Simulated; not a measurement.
# SiH2 (triplet): the correlation ladder, 6-31G, part 2 of 2

Gaussian basis; 6-31G, core rule «outside noble gas», up to 5 orbitals frozen.

## (15) Full CI

in.yaml

```yaml
crystal:
  periodic: [false, false, false]
  atoms:
    - {symbol: Si, position_ang: [0.000000, 0.000000, 0.050827]}
    - {symbol: H, position_ang: [0.000000, 1.271862, -0.708125]}
    - {symbol: H, position_ang: [0.000000, -1.271862, -0.708125]}
basis:
  gaussian: {orbitals: 6-31G}
magnetization: {spin_polarized: false, initial_magnetization: 2}
correlation: {method: fci, electrons: outside_noble_gas}
```

The run is started by

```sh
dft run in.yaml --threads 1 --pin off --events-out ev --progress --plain --max-ram 4352MiB --backend cpu
```

What it wrote:

```text
Functional definition: HF
  name "HF"
  cite "Fock, Z. Phys. 61, 126 (1930) doi:10.1007/BF01340294"
  parent pbe
  exchange = exact_x
  correlation = 0
344 factors; integrals over basis functions are off by at most 3.2e-8 eV
mean field evaluation 1: about -7889.8480 eV, gradient 6.6e0 eV
mean field evaluation 2: about -7889.8487 eV, gradient 6.6e0 eV
mean field evaluation 4: about -7890.3596 eV, gradient 3.5e-1 eV
mean field evaluation 8: about -7890.3619 eV, gradient 2.7e-4 eV
mean field -7890.36186442 eV, -289.9654502379 hartree, gradient 2.4e-6 eV, S^2 2.000000; 0 other end points of the search recorded, 0 dependent functions left out
mean field evaluation 16: about -7890.3885 eV, gradient 3.7e-1 eV
5 core orbitals not correlated: weight in the atoms' cores, before any rotation towards them, 1.000 or more for the frozen orbitals, at most 0.000 for the correlated occupied ones
reference -7890.36186442 eV, -289.9654502379 hartree; 4, 2 occupied and 8, 10 virtual orbitals, 344 factors
state -7891.77713238 eV, -290.0174603764 hartree
Total energy: -7891.77713238 eV, -290.0174603764 hartree
```

It took 0.51 s on 1 thread of AMD EPYC 7R13, shared host.

From the report: 11,736 determinants, symmetry B1.

## (16) Natural occupations

Natural occupations of the FCI state about the gap (report; correlated orbitals 1 to 10): 1.970, 1.959, 0.998, 0.996, 0.033, 0.024, 0.005, 0.005, 0.004, 0.004. The count of effectively unpaired electrons, Σ n²(2 − n)², is 2.02; a single determinant of this spin has 2.

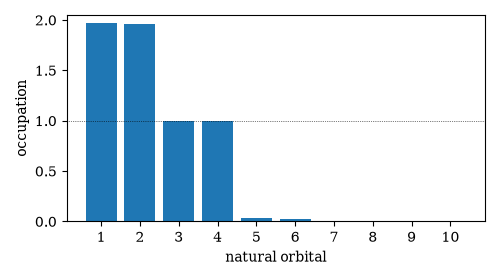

Natural occupations of the FCI state.

## (17) The ladder

The yardstick is full CI for this spin, exact in this basis with these frozen cores. Rows without a time come out of other runs: HF, MP2 and CCSD of CCSD(T), CCSDT of CCSDT(Q), CASSCF and MRCISD of the multireference runs.

Differences are taken before rounding.

| method | energy from the lowest RHF (kJ/mol) | from FCI (kJ/mol) | time |
| --- | --- | --- | --- |
| RHF | 0.0 | +136.6 |  |
| UHF | -3.1 | +133.5 |  |
| RMP2 | -93.1 | +43.5 |  |
| UMP2 | -94.1 | +42.4 |  |
| CISD | -132.4 | +4.1 | 0.24 s |
| RCCSD | -134.5 | +2.0 |  |
| UCCSD | -134.6 | +2.0 |  |
| RCCSD(T) | -135.9 | +0.7 | 0.34 s |
| UCCSD(T) | -135.9 | +0.7 | 0.34 s |
| BCCD(T) | -135.9 | +0.7 | 0.4 s |
| RCCSDT | -136.5 | +0.1 |  |
| UCCSDT | -136.5 | 0.0 |  |
| CISDTQ | -136.5 | 0.0 | 0.52 s |
| RCCSDT(Q) | -136.5 | 0.0 | 1.9 s |
| UCCSDT(Q) | -136.6 | 0.0 | 1.7 s |
| RCCSDTQ | -136.6 | 0.0 | 7 s |
| UCCSDTQ | -136.6 | 0.0 | 7 s |
| CASSCF valence | -92.5 | +44.1 |  |
| NEVPT2 valence | -122.5 | +14.1 | 0.28 s |
| NEVPT4(SD) valence | -134.0 | +2.5 | 0.6 s |
| MRCISD valence | -135.5 | +1.1 |  |
| MRCISD+Q valence | -136.1 | +0.5 | 0.61 s |
| FCI | -136.6 | 0 | 0.51 s |

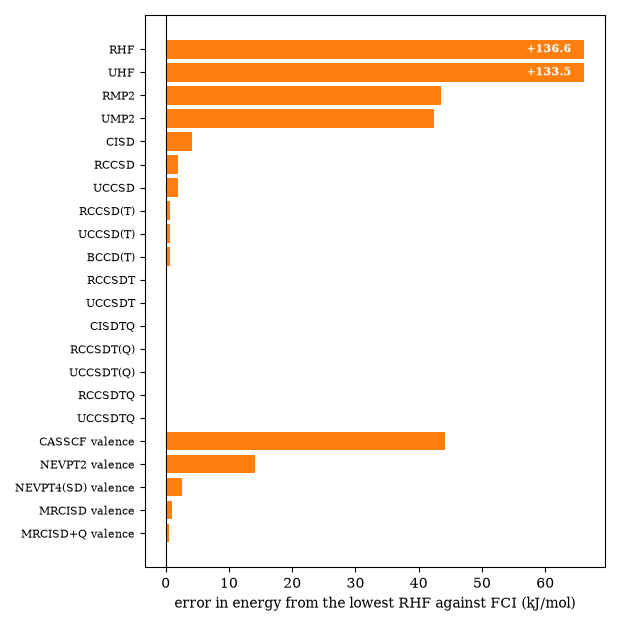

Deviations from FCI, method by method. Bars with a number in them are cut short.

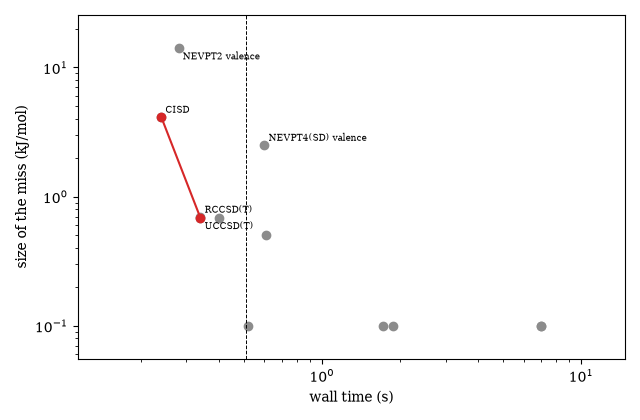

Accuracy for the time spent; red marks the levels that beat every quicker one drawn (of those quicker than the yardstick), and the dashed line is the time of FCI. Only those levels and the largest misses are named. Misses under 0.1 kJ/mol are drawn at that value. Times are from a shared host. Runs this short are mostly start-up, so their order is noise.

With the free atoms at the same levels and basis (separate runs), the atomisation energy is 4.597 eV at FCI, 4.591 eV at RCCSD(T), 4.591 eV at UCCSD(T), 3.825 eV at RHF.

## (18) What came out

This closing draws on all 2 parts.

```
                         quantity                                                                                                                                                                  value
         FCI below the RHF energy                                                                                                                                                             -1.4153 eV
                    RMP2 from FCI                                                                                                                                                           +43.5 kJ/mol
                    UMP2 from FCI                                                                                                                                                           +42.4 kJ/mol
                   RCCSD from FCI                                                                                                                                                            +2.0 kJ/mol
                RCCSD(T) from FCI                                                                                                                                                            +0.7 kJ/mol
                UCCSD(T) from FCI                                                                                                                                                            +0.7 kJ/mol
               RCCSDT(Q) from FCI                                                                                                                                                             0.0 kJ/mol
               UCCSDT(Q) from FCI                                                                                                                                                             0.0 kJ/mol
          NEVPT2 valence from FCI                                                                                                                                                           +14.1 kJ/mol
      NEVPT4(SD) valence from FCI                                                                                                                                                            +2.5 kJ/mol
        MRCISD+Q valence from FCI                                                                                                                                                            +0.5 kJ/mol
levels within 1 kcal/mol (43 meV)  CISD, RCCSD, UCCSD, RCCSD(T), UCCSD(T), BCCD(T), RCCSDT, UCCSDT, CISDTQ, RCCSDT(Q), UCCSDT(Q), RCCSDTQ, UCCSDTQ, NEVPT4(SD) valence, MRCISD valence, MRCISD+Q valence
                    T1 diagnostic                                                                                                                                                                  0.015
   effectively unpaired electrons                                                                                                                                                                   2.02
```

**Reading.** RCCSD(T) lands +0.7 kJ/mol from the yardstick (0.5 % of the correlation energy). One determinant dominates. Of the multireference levels listed MRCISD+Q valence comes nearest in total energy (+0.5 kJ/mol), which doesn't show that its space is the better one. These misses are within one basis, not against nature; the frozen cores of restricted and unrestricted runs differ, which can shift their rows.
